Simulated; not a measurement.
Input of the run:

```
crystal:
  lattice:
    - [3.6273865728, 0.0, 0.0]
    - [0.0, 8.6056646465, 0.0]
    - [0.0, 0.0, 27.1897815996]
  atoms:
    - { symbol: S, position: [0.5, 0.2042207632, 0.2758389203] }
    - { symbol: S, position: [0.0, 0.5292713259, 0.3293949887] }
    - { symbol: Zr, position: [0.5, 0.7334920891, 0.3420935636] }
    - { symbol: S, position: [0.0, 0.9377128522, 0.3547921385] }
    - { symbol: S, position: [0.5, 0.2627634149, 0.4083482069] }
    - { symbol: Zr, position: [0.0, 0.4669841781, 0.4210467818] }
    - { symbol: S, position: [0.5, 0.6712049413, 0.4337453567] }
    - { symbol: S, position: [0.0, 0.996255504, 0.4873014251] }
    - { symbol: Zr, position: [0.5, 0.2004762672, 0.5] }
    - { symbol: S, position: [0.0, 0.4046970304, 0.5126985749] }
    - { symbol: S, position: [0.5, 0.729747593, 0.5662546433] }
    - { symbol: Zr, position: [0.0, 0.9339683562, 0.5789532182] }
    - { symbol: S, position: [0.5, 0.1381891194, 0.5916517931] }
    - { symbol: S, position: [0.0, 0.4632396821, 0.6452078615] }
    - { symbol: Zr, position: [0.5, 0.6674604453, 0.6579064364] }
    - { symbol: S, position: [0.0, 0.8716812085, 0.6706050113] }
    - { symbol: S, position: [0.5, 0.1967317711, 0.7241610797] }
basis:
  ecutwfc: 420
kpoints:
  mp_grid: { grid: [7, 3, 1] }
hamiltonian:
  xc: pbesol
scf:
  occupations: { method: gaussian, width: 0.05 }
output:
  forces: true
  eigenvalues: true
  write_density: true
  write_potential: true
  elf: true
  volumetric_format: npy
relax:
  adjacent_minimum: "off"
  f_tol: 0.02
  max_steps: 60
efield:
  axis: 3
  dipole_correction: true
  ramp_width: 0.04
```

Command:
```bash
dft run input.yaml --threads 2 --pin off --max-ram 5120MiB --backend cpu --events-out ev --progress --plain --runs-dir out
```

What does the potential across the slab give for the work function?

The work function is 5.92 eV, the same on both faces. The two vacuum levels agree, so the slab has no net dipole along its normal. The outermost atoms are 11.3 Å apart, which leaves 15.9 Å of vacuum in a cell 27.2 Å high.

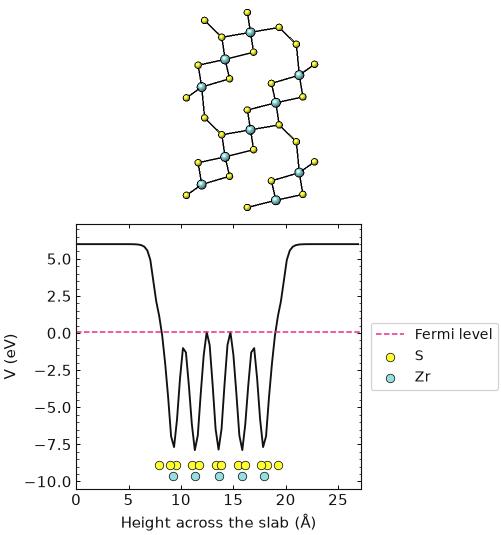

Plane-averaged electrostatic potential energy of an electron across the slab; circles at the bottom mark the heights of the atoms (positions after relaxation). The structure is drawn too.

The PBEsol relaxation behind this (17 atoms in its input) needed 16 min (wall time) on 2 threads of Arm Neoverse V2, with a peak memory of 1.4 GiB. The host was shared with other jobs. The program was a development build.
